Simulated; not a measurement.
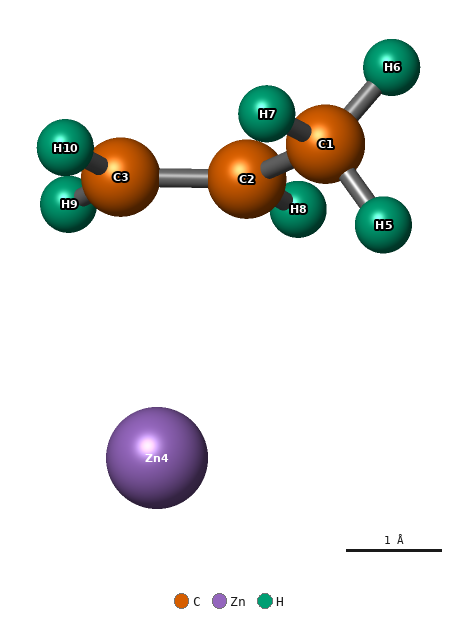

Figure 1. The starting structure (ball-and-stick view, seen at an oblique angle; atoms are numbered from 1 in the order of the input). Sticks mark near contacts.

# C3H6Zn: molecular dynamics (part 1 of 3)

System: C3H6Zn.
Method: RKS PBE-d3bjatm/6-31G*.

The geometry comes from this level: PBE0-D4/def2-TZVP. Figures and captions count atoms from 1; the log counts them from 0 in places.

## Output
```
Functional definition: PBE
  name "PBE"
  cite "Perdew, Burke & Ernzerhof, Phys. Rev. Lett. 77, 3865 (1996) doi:10.1103/PhysRevLett.77.3865"
  parent pbe
  parameter kappa = 0.804
  parameter beta = 0.06672455060314922
  exchange = pbe_x(kappa = kappa, mu = beta*pi^2/3)
  correlation = pbe_c(beta = beta)
1147 factors; their error is unknown
mean field evaluation 1: about -51597.5644 eV, gradient 5.8e1 eV
mean field evaluation 2: about -51572.5298 eV, gradient 1.0e2 eV
mean field evaluation 4: about -51605.8542 eV, gradient 1.0e1 eV
mean field evaluation 8: about -51606.0909 eV, gradient 2.2e-1 eV
mean field evaluation 16: about -51606.0281 eV, gradient 2.1e-4 eV
mean field -51606.02810489 eV, -1896.4865530325 hartree, gradient 2.8e-5 eV, S^2 0.000000; 0 other end points of the search recorded, 0 dependent functions left out
the calculation of the forces begins
reference -51606.02813976 eV, -1896.4865543140 hartree; 27, 27 occupied and 66, 66 virtual orbitals, 1147 factors
md step     0: t =     0.00 fs  T =   300.0 K  F+E_penalty+E_count = -51606.22335668 eV  E_kin = 0.310224 eV  conserved = -51605.91313268 eV  (28 SCF iters)
these checks for a lower state are left out or cut short: starts, cluster_reference, orbital_swaps, neighbouring_geometries, increment
1147 factors; their error is unknown
mean field -51606.01792069 eV, -1896.4861787699 hartree, gradient 8.0e-6 eV, S^2 0.000000; 0 other end points of the search recorded, 0 dependent functions left out
the calculation of the forces begins
reference -51606.01795565 eV, -1896.4861800550 hartree; 27, 27 occupied and 66, 66 virtual orbitals, 1147 factors
md step     1: t =     1.00 fs  T =   291.2 K  F+E_penalty+E_count = -51606.21268626 eV  E_kin = 0.301107 eV  conserved = -51605.91157889 eV  (30 SCF iters, 3 dispersion substeps)
[... from here on the SCF iterations and repeated set-up lines of each step are left out, up to the last step ...]
md step     2: t =     2.00 fs  T =   220.1 K  F+E_penalty+E_count = -51606.13405398 eV  E_kin = 0.227600 eV  conserved = -51605.90645373 eV  (30 SCF iters, 3 dispersion substeps)
md step     3: t =     3.00 fs  T =   154.2 K  F+E_penalty+E_count = -51606.06247211 eV  E_kin = 0.159413 eV  conserved = -51605.90305877 eV  (30 SCF iters, 3 dispersion substeps)
md step     4: t =     4.00 fs  T =   142.1 K  F+E_penalty+E_count = -51606.05041361 eV  E_kin = 0.146924 eV  conserved = -51605.90348932 eV  (31 SCF iters, 3 dispersion substeps)
md step     5: t =     5.00 fs  T =   178.3 K  F+E_penalty+E_count = -51606.09153483 eV  E_kin = 0.184418 eV  conserved = -51605.90711643 eV  (30 SCF iters, 3 dispersion substeps)
md step     6: t =     6.00 fs  T =   212.6 K  F+E_penalty+E_count = -51606.13083251 eV  E_kin = 0.219870 eV  conserved = -51605.91096271 eV  (30 SCF iters, 3 dispersion substeps)
md step     7: t =     7.00 fs  T =   197.2 K  F+E_penalty+E_count = -51606.11415695 eV  E_kin = 0.203887 eV  conserved = -51605.91026975 eV  (30 SCF iters, 3 dispersion substeps)
md step     8: t =     8.00 fs  T =   148.1 K  F+E_penalty+E_count = -51606.05752856 eV  E_kin = 0.153184 eV  conserved = -51605.90434419 eV  (30 SCF iters, 3 dispersion substeps)
md step     9: t =     9.00 fs  T =   141.0 K  F+E_penalty+E_count = -51606.04757859 eV  E_kin = 0.145817 eV  conserved = -51605.90176123 eV  (30 SCF iters, 3 dispersion substeps)
md step    10: t =    10.00 fs  T =   204.8 K  F+E_penalty+E_count = -51606.11933302 eV  E_kin = 0.211830 eV  conserved = -51605.90750297 eV  (30 SCF iters, 3 dispersion substeps)
md step    11: t =    11.00 fs  T =   269.5 K  F+E_penalty+E_count = -51606.19144017 eV  E_kin = 0.278635 eV  conserved = -51605.91280489 eV  (30 SCF iters, 3 dispersion substeps)
md step    12: t =    12.00 fs  T =   263.6 K  F+E_penalty+E_count = -51606.18386465 eV  E_kin = 0.272568 eV  conserved = -51605.91129619 eV  (30 SCF iters, 3 dispersion substeps)
md step    13: t =    13.00 fs  T =   199.9 K  F+E_penalty+E_count = -51606.11310034 eV  E_kin = 0.206680 eV  conserved = -51605.90642032 eV  (30 SCF iters, 3 dispersion substeps)
md step    14: t =    14.00 fs  T =   142.1 K  F+E_penalty+E_count = -51606.05016972 eV  E_kin = 0.146932 eV  conserved = -51605.90323733 eV  (30 SCF iters, 3 dispersion substeps)
md step    15: t =    15.00 fs  T =   135.5 K  F+E_penalty+E_count = -51606.04391083 eV  E_kin = 0.140112 eV  conserved = -51605.90379930 eV  (30 SCF iters, 3 dispersion substeps)
md step    16: t =    16.00 fs  T =   172.5 K  F+E_penalty+E_count = -51606.08586060 eV  E_kin = 0.178404 eV  conserved = -51605.90745674 eV  (30 SCF iters, 3 dispersion substeps)
md step    17: t =    17.00 fs  T =   203.2 K  F+E_penalty+E_count = -51606.12113203 eV  E_kin = 0.210097 eV  conserved = -51605.91103468 eV  (30 SCF iters, 3 dispersion substeps)
md step    18: t =    18.00 fs  T =   183.5 K  F+E_penalty+E_count = -51606.09988543 eV  E_kin = 0.189766 eV  conserved = -51605.91011961 eV  (48 SCF iters, 3 dispersion substeps)
md step    19: t =    19.00 fs  T =   131.5 K  F+E_penalty+E_count = -51606.04079554 eV  E_kin = 0.135989 eV  conserved = -51605.90480669 eV  (31 SCF iters, 3 dispersion substeps)
md step    20: t =    20.00 fs  T =   116.1 K  F+E_penalty+E_count = -51606.02256894 eV  E_kin = 0.120024 eV  conserved = -51605.90254537 eV  (31 SCF iters, 3 dispersion substeps)
md step    21: t =    21.00 fs  T =   163.9 K  F+E_penalty+E_count = -51606.07679622 eV  E_kin = 0.169507 eV  conserved = -51605.90728932 eV  (31 SCF iters, 3 dispersion substeps)
md step    22: t =    22.00 fs  T =   216.5 K  F+E_penalty+E_count = -51606.13564487 eV  E_kin = 0.223839 eV  conserved = -51605.91180581 eV  (30 SCF iters, 3 dispersion substeps)
md step    23: t =    23.00 fs  T =   212.7 K  F+E_penalty+E_count = -51606.13044194 eV  E_kin = 0.219946 eV  conserved = -51605.91049558 eV  (30 SCF iters, 3 dispersion substeps)
md step    24: t =    24.00 fs  T =   163.1 K  F+E_penalty+E_count = -51606.07490388 eV  E_kin = 0.168628 eV  conserved = -51605.90627562 eV  (30 SCF iters, 3 dispersion substeps)
md step    25: t =    25.00 fs  T =   122.1 K  F+E_penalty+E_count = -51606.02989233 eV  E_kin = 0.126272 eV  conserved = -51605.90362048 eV  (31 SCF iters, 3 dispersion substeps)
md step    26: t =    26.00 fs  T =   127.1 K  F+E_penalty+E_count = -51606.03582717 eV  E_kin = 0.131481 eV  conserved = -51605.90434608 eV  (31 SCF iters, 3 dispersion substeps)
md step    27: t =    27.00 fs  T =   168.6 K  F+E_penalty+E_count = -51606.08202105 eV  E_kin = 0.174388 eV  conserved = -51605.90763260 eV  (30 SCF iters, 3 dispersion substeps)
md step    28: t =    28.00 fs  T =   202.6 K  F+E_penalty+E_count = -51606.11990614 eV  E_kin = 0.209490 eV  conserved = -51605.91041627 eV  (30 SCF iters, 3 dispersion substeps)
md step    29: t =    29.00 fs  T =   194.6 K  F+E_penalty+E_count = -51606.11082437 eV  E_kin = 0.201275 eV  conserved = -51605.90954964 eV  (30 SCF iters, 3 dispersion substeps)
md step    30: t =    30.00 fs  T =   159.5 K  F+E_penalty+E_count = -51606.07086168 eV  E_kin = 0.164941 eV  conserved = -51605.90592033 eV  (30 SCF iters, 3 dispersion substeps)
md step    31: t =    31.00 fs  T =   146.1 K  F+E_penalty+E_count = -51606.05524048 eV  E_kin = 0.151082 eV  conserved = -51605.90415811 eV  (30 SCF iters, 3 dispersion substeps)
md step    32: t =    32.00 fs  T =   176.3 K  F+E_penalty+E_count = -51606.08935789 eV  E_kin = 0.182318 eV  conserved = -51605.90703950 eV  (30 SCF iters, 3 dispersion substeps)
md step    33: t =    33.00 fs  T =   213.0 K  F+E_penalty+E_count = -51606.13092083 eV  E_kin = 0.220257 eV  conserved = -51605.91066374 eV  (30 SCF iters, 3 dispersion substeps)
md step    34: t =    34.00 fs  T =   208.8 K  F+E_penalty+E_count = -51606.12595270 eV  E_kin = 0.215877 eV  conserved = -51605.91007540 eV  (30 SCF iters, 3 dispersion substeps)
md step    35: t =    35.00 fs  T =   166.9 K  F+E_penalty+E_count = -51606.07926332 eV  E_kin = 0.172616 eV  conserved = -51605.90664706 eV  (30 SCF iters, 3 dispersion substeps)
md step    36: t =    36.00 fs  T =   130.5 K  F+E_penalty+E_count = -51606.03928922 eV  E_kin = 0.134957 eV  conserved = -51605.90433204 eV  (30 SCF iters, 3 dispersion substeps)
md step    37: t =    37.00 fs  T =   130.9 K  F+E_penalty+E_count = -51606.04039334 eV  E_kin = 0.135389 eV  conserved = -51605.90500391 eV  (30 SCF iters, 3 dispersion substeps)
md step    38: t =    38.00 fs  T =   160.1 K  F+E_penalty+E_count = -51606.07308295 eV  E_kin = 0.165515 eV  conserved = -51605.90756788 eV  (30 SCF iters, 3 dispersion substeps)
md step    39: t =    39.00 fs  T =   184.9 K  F+E_penalty+E_count = -51606.10040950 eV  E_kin = 0.191243 eV  conserved = -51605.90916602 eV  (31 SCF iters, 3 dispersion substeps)
md step    40: t =    40.00 fs  T =   184.8 K  F+E_penalty+E_count = -51606.09972859 eV  E_kin = 0.191072 eV  conserved = -51605.90865698 eV  (30 SCF iters, 3 dispersion substeps)
md step    41: t =    41.00 fs  T =   166.1 K  F+E_penalty+E_count = -51606.07937504 eV  E_kin = 0.171774 eV  conserved = -51605.90760090 eV  (30 SCF iters, 3 dispersion substeps)
md step    42: t =    42.00 fs  T =   147.7 K  F+E_penalty+E_count = -51606.05905244 eV  E_kin = 0.152774 eV  conserved = -51605.90627836 eV  (30 SCF iters, 3 dispersion substeps)
md step    43: t =    43.00 fs  T =   148.4 K  F+E_penalty+E_count = -51606.05950745 eV  E_kin = 0.153476 eV  conserved = -51605.90603173 eV  (31 SCF iters, 3 dispersion substeps)
md step    44: t =    44.00 fs  T =   167.1 K  F+E_penalty+E_count = -51606.08110723 eV  E_kin = 0.172822 eV  conserved = -51605.90828555 eV  (30 SCF iters, 3 dispersion substeps)
md step    45: t =    45.00 fs  T =   175.5 K  F+E_penalty+E_count = -51606.09077363 eV  E_kin = 0.181488 eV  conserved = -51605.90928538 eV  (30 SCF iters, 3 dispersion substeps)
md step    46: t =    46.00 fs  T =   158.8 K  F+E_penalty+E_count = -51606.07172446 eV  E_kin = 0.164254 eV  conserved = -51605.90747028 eV  (30 SCF iters, 3 dispersion substeps)
md step    47: t =    47.00 fs  T =   136.8 K  F+E_penalty+E_count = -51606.04704705 eV  E_kin = 0.141418 eV  conserved = -51605.90562900 eV  (30 SCF iters, 3 dispersion substeps)
md step    48: t =    48.00 fs  T =   132.4 K  F+E_penalty+E_count = -51606.04272874 eV  E_kin = 0.136908 eV  conserved = -51605.90582075 eV  (32 SCF iters, 3 dispersion substeps)
md step    49: t =    49.00 fs  T =   145.0 K  F+E_penalty+E_count = -51606.05715101 eV  E_kin = 0.149978 eV  conserved = -51605.90717314 eV  (31 SCF iters, 3 dispersion substeps)
these checks for a lower state are left out or cut short: starts, cluster_reference, orbital_swaps, neighbouring_geometries, increment
1147 factors; their error is unknown
mean field -51605.88458236 eV, -1896.4812786769 hartree, gradient 8.8e-6 eV, S^2 0.000000; 0 other end points of the search recorded, 0 dependent functions left out
the calculation of the forces begins
reference -51605.88461741 eV, -1896.4812799648 hartree; 27, 27 occupied and 66, 66 virtual orbitals, 1147 factors
1147 factors; their error is unknown
mean field evaluation 416: about -51605.8846 eV, gradient 3.2e-4 eV
mean field -51605.88458236 eV, -1896.4812786769 hartree, gradient 8.7e-6 eV, S^2 0.000000; 1 other end points of the search recorded, 0 dependent functions left out
the calculation of the forces begins
reference -51605.88461741 eV, -1896.4812799648 hartree; 27, 27 occupied and 66, 66 virtual orbitals, 1147 factors
md step    50: t =    50.00 fs  T =   159.5 K  F+E_penalty+E_count = -51606.07256501 eV  E_kin = 0.164894 eV  conserved = -51605.90767113 eV  (50 SCF iters, 3 dispersion substeps)
```

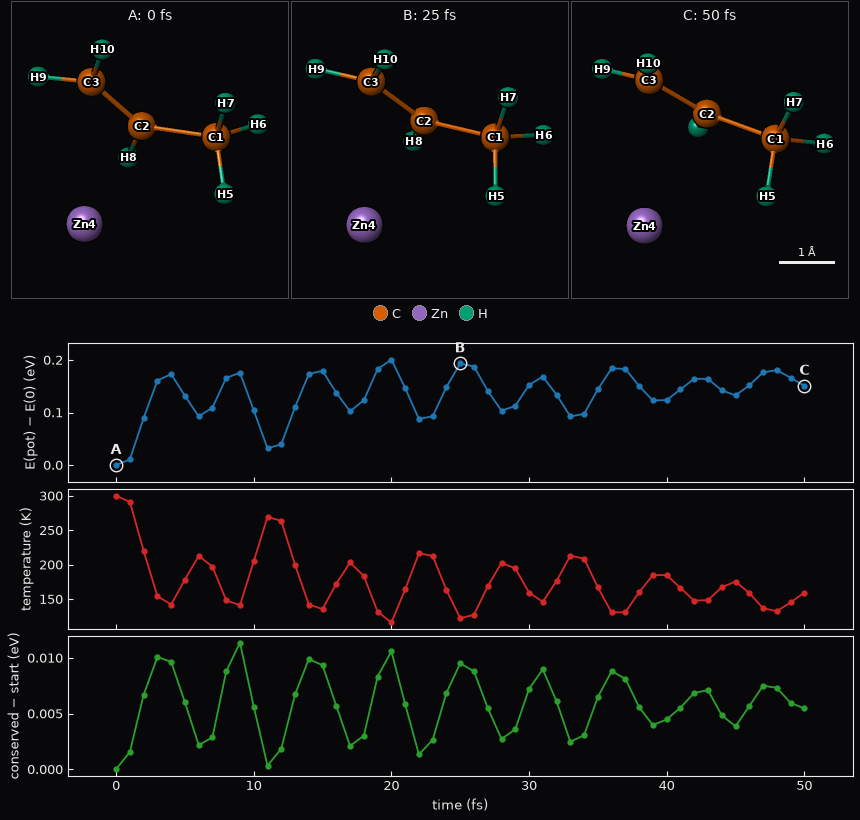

Figure 2. Frames of the molecular dynamics (ball-and-stick, seen at a tilt) above the curves, on which the letters mark them. The trajectory kept here has 51 frames over 50 fs. The temperature starts at 300 K, ranges from 116 to 300 K and averages 162 K over the second half. The potential energy ends 0.151 eV above its first value. The conserved quantity stays within 0.011 eV. After an unweighted best fit of the last frame on the first, the root-mean-square displacement is 0.30 Å, and H8 has moved furthest (0.51 Å).

```
Total energy: -51606.07260006 eV, -1896.4881881998 hartree
Atom 0 at    -0.978666     0.585593    -0.361365 Å, force    -0.835667    -0.272961    -0.683067 eV/Å
Atom 1 at    -0.347751    -0.179466     0.780653 Å, force     0.207095    -0.390153     0.257504 eV/Å
Atom 2 at     0.973715    -0.288728     1.039634 Å, force    -1.202612     0.387978    -0.494386 eV/Å
Atom 3 at     1.629007    -1.215844    -2.625267 Å, force    -0.074228     0.029228     0.087455 eV/Å
Atom 4 at    -1.025371    -0.088377    -1.299201 Å, force     0.159373     0.815902     0.952171 eV/Å
Atom 5 at    -2.048272     0.895895    -0.162748 Å, force     0.743047    -0.362731     0.028534 eV/Å
Atom 6 at    -0.449357     1.530422    -0.629697 Å, force     0.100609    -0.518124     0.073908 eV/Å
Atom 7 at    -0.980703    -0.809180     1.450610 Å, force    -0.099603     0.457705    -0.561018 eV/Å
Atom 8 at     1.298999    -0.922732     1.830755 Å, force     0.443146    -0.600937     0.814269 eV/Å
Atom 9 at     1.728472     0.240803     0.491359 Å, force     0.558840     0.454093    -0.475370 eV/Å
Dipole moment:    -0.089924     0.034289     0.045639 e Å
```

## Trajectory as extended XYZ (Å, eV, eV/Å), 51 frames, from step=0 to step=50
```
10
Properties=species:S:1:pos:R:3:forces:R:3 step=0 time_fs=0.0 energy=-51606.22336 temperature=300.0
C    -0.9683    0.6315   -0.3378   -0.0039  -0.0514   0.0338
C    -0.2731   -0.3263    0.5651   -0.5995  -0.0341  -0.2094
C     0.9945   -0.2331    0.9438    0.6430  -0.0001   0.1540
Zn    1.6065   -1.2112   -2.5680   -0.0372   0.0251   0.0669
H    -1.3205    0.1272   -1.2445   -0.1159  -0.1535  -0.3329
H    -1.8523    1.0586    0.1457   -0.3155   0.1650   0.1421
H    -0.3102    1.4492   -0.6375    0.2154   0.2889  -0.1153
H    -0.8651   -1.1667    0.9227   -0.2307  -0.2848   0.1187
H     1.4469   -0.9678    1.5995    0.2014  -0.2383   0.2342
H     1.6245    0.5875    0.6141    0.2427   0.2833  -0.0919
10
Properties=species:S:1:pos:R:3:forces:R:3 step=1 time_fs=1.0 energy=-51606.21269 temperature=291.2
C    -0.9642    0.6258   -0.3305   -0.4765   0.4192  -1.0878
C    -0.2811   -0.3241    0.5686    0.0441   0.1090  -0.0209
C     0.9945   -0.2317    0.9438    0.9831  -0.0453   0.2980
Zn    1.6071   -1.2114   -2.5695   -0.0392   0.0261   0.0690
H    -1.3214    0.1182   -1.2746    0.2314   0.2636   0.5068
H    -1.8663    1.0769    0.1243   -0.0112  -0.0838   0.0721
H    -0.3018    1.4624   -0.6321   -0.0547  -0.1644   0.0134
H    -0.8707   -1.1519    0.9298   -0.4011  -0.5558   0.2544
H     1.4515   -0.9799    1.6210   -0.0984   0.3287  -0.2759
H     1.6375    0.6004    0.5940   -0.1776  -0.2972   0.1709
10
Properties=species:S:1:pos:R:3:forces:R:3 step=2 time_fs=2.0 energy=-51606.13405 temperature=220.1
C    -0.9604    0.6205   -0.3240   -0.9033   0.9728  -1.9253
C    -0.2891   -0.3219    0.5722    0.5892   0.0645   0.2494
C     0.9952   -0.2303    0.9441    1.0860  -0.0888   0.3596
Zn    1.6078   -1.2116   -2.5709   -0.0412   0.0272   0.0711
H    -1.3200    0.1117   -1.3000    0.4601   0.5185   1.0799
H    -1.8804    1.0943    0.1036    0.3033  -0.3340   0.0133
H    -0.2940    1.4739   -0.6266   -0.2664  -0.5393   0.1167
H    -0.8801   -1.1424    0.9393   -0.4350  -0.6328   0.3068
H     1.4550   -0.9888    1.6398   -0.3038   0.7320  -0.6513
H     1.6488    0.6104    0.5755   -0.4889  -0.7202   0.3799
10
Properties=species:S:1:pos:R:3:forces:R:3 step=3 time_fs=3.0 energy=-51606.06247 temperature=154.2
C    -0.9574    0.6159   -0.3191   -1.2209   1.4527  -2.4355
C    -0.2966   -0.3196    0.5760    0.9661  -0.1862   0.5976
C     0.9968   -0.2290    0.9447    0.8902  -0.1355   0.3250
Zn    1.6084   -1.2118   -2.5723   -0.0429   0.0280   0.0729
H    -1.3142    0.1102   -1.3150    0.5629   0.6059   1.3462
H    -1.8916    1.1086    0.0831    0.5301  -0.5269   0.0058
H    -0.2887    1.4803   -0.6200   -0.3653  -0.7518   0.1693
H    -0.8937   -1.1390    0.9518   -0.3037  -0.4805   0.2533
H     1.4557   -0.9907    1.6524   -0.3816   0.9084  -0.8279
H     1.6554    0.6135    0.5607   -0.6351  -0.9141   0.4934
10
Properties=species:S:1:pos:R:3:forces:R:3 step=4 time_fs=4.0 energy=-51606.05041 temperature=142.1
C    -0.9554    0.6126   -0.3161   -1.3851   1.7476  -2.6113
C    -0.3033   -0.3174    0.5802    1.1828  -0.5474   0.9664
C     0.9991   -0.2278    0.9455    0.4088  -0.1855   0.2021
Zn    1.6090   -1.2120   -2.5737   -0.0437   0.0284   0.0741
H    -1.3030    0.1144   -1.3171    0.5518   0.5444   1.3165
H    -1.8977    1.1178    0.0626    0.6119  -0.6247   0.0608
H    -0.2869    1.4795   -0.6118   -0.3350  -0.7693   0.1632
H    -0.9102   -1.1401    0.9667   -0.0590  -0.1755   0.1230
H     1.4528   -0.9840    1.6571   -0.3287   0.8478  -0.7891
H     1.6559    0.6079    0.5506   -0.6038  -0.8660   0.4943
10
Properties=species:S:1:pos:R:3:forces:R:3 step=5 time_fs=5.0 energy=-51606.09153 temperature=178.3
C    -0.9545    0.6106   -0.3152   -1.3639   1.8138  -2.4234
C    -0.3091   -0.3157    0.5852    1.2896  -0.8734   1.2707
C     1.0017   -0.2268    0.9465   -0.3191  -0.2342   0.0034
Zn    1.6096   -1.2122   -2.5751   -0.0438   0.0284   0.0748
H    -1.2865    0.1239   -1.3066    0.4338   0.3405   0.9863
H    -1.8980    1.1211    0.0427    0.5273  -0.6107   0.1710
H    -0.2884    1.4713   -0.6020   -0.1787  -0.5901   0.1013
H    -0.9272   -1.1430    0.9827    0.2071   0.1531  -0.0255
H     1.4466   -0.9691    1.6543   -0.1520   0.5575  -0.5340
H     1.6506    0.5940    0.5452   -0.4003  -0.5848   0.3755
```

The run behind this (10 atoms in its input) took 48 s of wall time on 4 threads of Arm Neoverse V1. Command: `dft run in.yaml --threads 4 --pin off --events-out ev --progress --plain --max-ram 10444MiB`. The host was shared, so the time is rough. The program was a development build.
